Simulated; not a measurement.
GaAs: single-point calculation

GaAs (P6₃mc, 4 atoms in the cell), computed with DFT PBE, scalar-relativistic, plane waves, PAW, no spin polarisation.

The structure was made by swapping elements on the sites of another compound; it need not be a known phase. It belongs to a series of runs on one base structure; here: band edges sought over the zone. Figures and captions count atoms from 1; the log counts them from 0 in places.

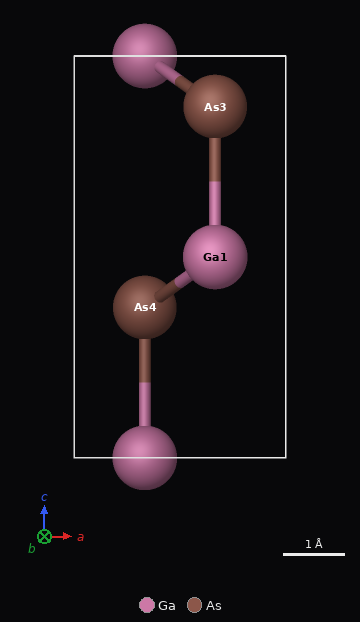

Fig. 1: The input geometry (ball-and-stick view of the cell of the calculation, along the b axis; atoms are numbered from 1 in the order of the input). Near neighbours in the crystal (not all of them lie inside the picture): Ga has 4 As at 2.48 to 2.50 Å; As has 4 Ga at 2.48 to 2.50 Å.

**Input file**
```yaml
crystal:
  lattice:
    - [4.0500758552, 0.0, 0.0]
    - [-2.0250379276, 3.5074685778, 0.0]
    - [0.0, 0.0, 6.6724318999]
  atoms:
    - { symbol: Ga, position: [0.6666666667, 0.3333333333, 0.4998782426] }
    - { symbol: Ga, position: [0.3333333333, 0.6666666667, -0.0001217574] }
    - { symbol: As, position: [0.6666666667, 0.3333333333, 0.8741217574] }
    - { symbol: As, position: [0.3333333333, 0.6666666667, 0.3741217574] }
basis:
  ecutwfc: 420
kpoints:
  mp_grid: { grid: [12, 12, 6] }
  band_path: { path: [VBM, CBM], npoints: 2 }
hamiltonian:
  xc: pbe
scf:
  occupations: { method: gaussian, width: 0.02 }
output:
  forces: true
  stress: true
  eigenvalues: true
checkpoint:
  read: start.run
  write: ck
  compress: false
  write_wavefunctions: false
  write_every: 100000
```

Hardware: 1 thread of Arm Neoverse V2, 24 GiB of memory available, shared host.

Command:
```bash
dft run input.yaml --threads 1 --pin off --max-ram 2560MiB --backend cpu --events-out ev --progress --plain --runs-dir out
```

**What the program printed**
```
Engine: dft, aarch64-unknown-linux-gnu
Pseudopotentials: kind: paw
Pseudopotential: Ga, paw, valence charge 13, recommended cutoff 420 eV (normal), Ga.paw
Pseudopotential: As, paw, valence charge 15, recommended cutoff 420 eV (normal), As.paw
Functional definition: PBE
  parameter kappa = 0.804
  parameter beta = 0.06672455060314922
  exchange = pbe_x(kappa = kappa, mu = beta*pi^2/3)
  correlation = pbe_c(beta = beta)
Crystal: 4 atoms, lattice volume = 94.785 Å³
Basis set: ecut = 420 eV, 1811 PW (Γ), exchange–correlation on 60×60×90 points (8 copies of the dense FFT grid, shifted against one another)
Bands: 34, of which v1, the nominal top of the filled ones, is band 28 counted from 1 (27 counted from 0)
Symmetry: 12 space group operations
Space group: P63mc (ITA 186), of the structure as read, at distance tolerance 4.6e-5 Å
k-points: 76 of 864 (time reversal used)
Non-local potential: Ga, projectors of the file, l = 0: 2, l = 1: 2, l = 2: 3, l = 3: 1
Non-local potential: As, projectors of the file, l = 0: 2, l = 1: 2, l = 2: 3, l = 3: 1
PAW form: soft (Blöchl's): semilocal exchange-correlation on the pseudo side does not see the compensation charge
PAW one-centre angular grid: Ga, 590 points (default); XC on 64 Gauss nodes
PAW one-centre angular grid: As, 590 points (default); XC on 64 Gauss nodes
Initial density: read from a saved state, or passed on in memory by an earlier SCF of this step, an earlier step, the calling program or the single point that the run made first
Stability of the state it starts from, as read at its close in the unpolarized treatment: not read negative (Ritz values of 1 − χ₀K, real part plus size of imaginary part, from 0.78 to 1.0, by its mixing steps under the symmetry group of the SCF that read it)
Initial wavefunctions: pseudopotential atomic-orbital guess
Functional: x = pbe(κ = 0.804, μ = 0.2195149727645171), c = pbe(β = 0.06672455060314922)
iter 1 solved again at ethr=2.60e-7 eV; its pass at ethr=3.10e-3 eV (dr2=1.46e-4 eV) is discarded
SCF iter   1: F=—  HF=-17279.673898 eV  |F-HF|=—  |Δ(HF+E_count)|=         —  Δρ=1.14e-6  dr2=7.17e-10  ethr=2.60e-7  ⟨swp⟩=3.0  Hψ=15337  notcnv=0
eigensolver tolerance schedule: the retry pair's looser diagonalisation over-reported the residual by 202871.53 of it (diagonalisation noise at an unbounded share of the residual, at the tolerance the schedule requests for it); recorded, not acted on — ethr = c·dr2/N_el stays at c = 1.0e-1
preconditioner: auto → Resta (q_TF=auto, 2.499 Å⁻¹)  ε∞=3.5  [insulator: Δε(μ)=0.175 eV  Ē_g=14.444 eV  σ=0.020 eV  W_gap=1.00  n_scr=22 (ndim 8)  ℏωp=22.9 eV  f_vac=0.087  D(μ)=0.00/eV (n_scr^D=0)  ε∞_Penn≈3.5]
SCF iter   2: F=—  HF=-17279.673901 eV  |F-HF|=—  |Δ(HF+E_count)|=   2.98e-6  Δρ=1.04e-6  dr2=5.55e-10  ethr=1.28e-12  ⟨swp⟩=5.8  Hψ=10249  notcnv=0
SCF iter   3: F=-17279.673901 eV  HF=-17279.673901 eV  |F-HF|=1.56e-10  |Δ(HF+E_count)|=  3.86e-10  Δρ=5.48e-7  dr2=1.38e-10  ethr=1.00e-12  ⟨swp⟩=1.0  Hψ=8335  notcnv=0
SCF 1 converged in 3 iterations: F = -17279.673901 eV  dr2 = 1.38e-10
  greatest PAW one-centre occupation: 0.999 electrons in one spin orbital (limit 2), on the As atom at site 3 (counted from 0), in its partial waves of l = 2
NSCF: frozen V_eff on 28 k-points
NSCF: frozen V_eff on 28 k-points
NSCF: frozen V_eff on 28 k-points
NSCF: frozen V_eff on 4 k-points
NSCF: frozen V_eff on 3 k-points
NSCF: frozen V_eff on 3 k-points
NSCF: frozen V_eff on 3 k-points
NSCF: frozen V_eff on 3 k-points
NSCF: frozen V_eff on 3 k-points
NSCF: frozen V_eff on 3 k-points
NSCF: frozen V_eff on 3 k-points
NSCF: frozen V_eff on 3 k-points
SCF converged after 3 iterations
Free energy (F): -17279.673901 eV
Harris-Foulkes:  -17279.673901 eV  (|F-HF|=1.56e-10)
Internal energy: -17279.673901 eV  (E = F + TS)
E sigma→0 (E₀):  -17279.673901 eV
Fermi energy:    7.724242 eV
--- Per-component energies (eV) ---
  E_band       = -654.538136
  E_kinetic    = 436.440025
  E_local      = -7984.066288  (includes V_loc(G=0)·N_el)
  E_nonlocal   = -491.397408
  E_hartree    = 4008.895907
  E_xc         = -295.633779
  E_vxc        = -273.229414  (∫ρ·V_xc dr)
  E_paw        = -7649.043153  (= ΣΔE_a)
  E_vpaw       = -360.075985  (= ΣTr[D̂ρ^β])
  E_aug_tail   = -0.000193  (compensation charges beyond the density's cutoff)
  E_ewald      = -5304.869012
  E_smearing   = -0.000000  (= −TS)
  E_closure    = -0.000000  (closes the sum)
  Σ components = -17279.673901   (vs F -17279.673901, Δ=0.00e0)
--- Forces (eV/Å), atoms counted from 1 ---
  atom   1  Ga    -0.00000000     0.00000000     0.00324516
  atom   2  Ga     0.00000000    -0.00000000     0.00324516
  atom   3  As    -0.00000000     0.00000000    -0.00324514
  atom   4  As    -0.00000000    -0.00000000    -0.00324514
  max |Σ_I F_I| component: 4.15e-8 eV/Å
--- Stress (GPa, compression-positive) ---
       -0.002223       0.000000       0.000000
       -0.000000      -0.002223       0.000000
        0.000000       0.000000       0.038741
  P = ⅓ Tr σ = 0.0114 GPa (0.114 kbar)
--- Band table (eV; the first three rows and the last of 76) ---
  k-point 0: bands = ["-27.5343", "-27.5341", "-27.5319", "-27.5319", "-27.5316", "-27.5316", "-27.5244", "-27.5244", "-27.5240", "-27.5240", "-7.2278", "-7.1617", "-7.1593", "-7.1593", "-7.1484", "-7.1484", "-7.0996", "-7.0996", "-7.0890", "-7.0890", "-4.8543", "-3.2466", "1.1633", "6.4572", "6.4572", "7.4666", "7.6358", "7.6358", "7.8111", "8.2463", "11.1293", "11.1293", "11.4807", "12.9597"]
  k-point 1: bands = ["-27.5343", "-27.5341", "-27.5319", "-27.5319", "-27.5316", "-27.5316", "-27.5244", "-27.5244", "-27.5240", "-27.5240", "-7.2236", "-7.1665", "-7.1587", "-7.1587", "-7.1492", "-7.1492", "-7.0987", "-7.0987", "-7.0896", "-7.0896", "-4.7789", "-3.4151", "1.4833", "6.2116", "6.5194", "6.5194", "7.5314", "7.5314", "8.3312", "8.8436", "11.2335", "11.2335", "11.4330", "12.7844"]
  k-point 2: bands = ["-27.5343", "-27.5342", "-27.5319", "-27.5319", "-27.5317", "-27.5317", "-27.5243", "-27.5243", "-27.5241", "-27.5241", "-7.2121", "-7.1792", "-7.1570", "-7.1570", "-7.1515", "-7.1515", "-7.0965", "-7.0965", "-7.0913", "-7.0913", "-4.5589", "-3.7995", "2.3174", "4.7955", "6.6981", "6.6981", "7.2730", "7.2730", "8.5776", "9.2357", "11.5155", "11.5155", "11.9601", "12.3766"]
  k-point 75: bands = ["-27.5337", "-27.5337", "-27.5316", "-27.5316", "-27.5315", "-27.5315", "-27.5239", "-27.5239", "-27.5239", "-27.5239", "-7.2407", "-7.2407", "-7.1355", "-7.1355", "-7.1337", "-7.1337", "-7.0968", "-7.0968", "-7.0962", "-7.0962", "-2.6951", "-2.6951", "1.1016", "1.1016", "4.0081", "4.0081", "5.9897", "5.9897", "9.6382", "9.6382", "12.3948", "12.3948", "13.6785", "13.6785"]
```

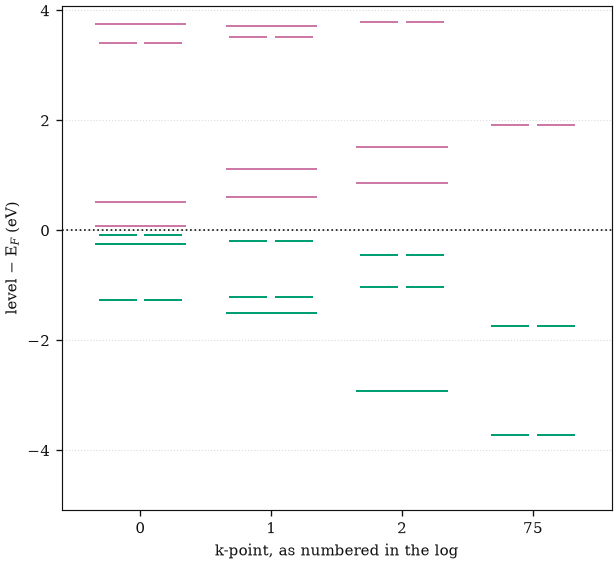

Fig. 2: Kohn–Sham levels near the Fermi level (dotted) at the few k-points that the log prints; levels within 0.02 eV of each other stand side by side. Among these points the highest filled and lowest empty levels are 0.18 eV apart, which is the gap on the mesh.

**Results in brief**

| quantity | value |
| --- | --- |
| outcome | converged |
| space group (tolerance 0.01 Å) | P6₃mc (186) |
| electrons treated | 56 |
| free energy | −17279.6739 eV |
| Fermi energy | 7.724 eV |
| gap on the k-point mesh | 0.18 eV |
| gap on the band path | 0.18 eV |
| pressure | 0.01 GPa |
| largest force (length of the vector) | 0.003 eV/Å |
| wall time | 28 s |
| peak memory | 0.44 GiB |
